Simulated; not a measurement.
# Light absorbed by a sheet of PbO₂

A sheet of PbO₂, a = 3.413 Å in the plane. Its cell was built from a single layer of SnO₂, with all Sn replaced by Pb. The response was computed with r²SCAN, for independent particles, on a mesh of 18 × 18 × 1 k-points, with Gaussian lines of 0.17 eV full width. The curve is for a free sheet in a vacuum, with light falling on it at a right angle.

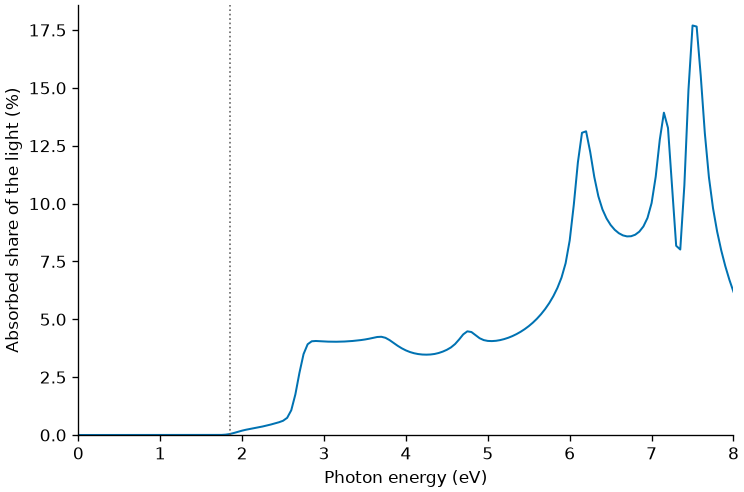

The dotted line marks the smallest vertical gap on the mesh, 1.85 eV. In the range drawn absorption is strongest at 7.5 eV, where the sheet takes up 17.7 % of the light. The first maximum lies at 3.7 eV with 4.2 %. At 3 eV it absorbs 4.0 %.

The attraction between electron and hole, which binds excitons especially strongly in sheets, is left out. Local fields are left out too. The smallest gap of all, 1.55 eV on the mesh, is indirect; the weak absorption that sets in there needs phonons and is missing here. r²SCAN as a rule gives too small a gap, while the missing spin–orbit coupling, sizeable for Pb, as a rule widens it. Whether the sheet is stable in this form isn't tested.

Run time: 20 s on 4 threads of Intel Xeon Platinum 8488C (Sapphire Rapids), shared host (SCF and optical response, r2SCAN, PbO2, 3 atoms, k-mesh 9×9×1, cutoff 500 eV, dense mesh 18×18×1).
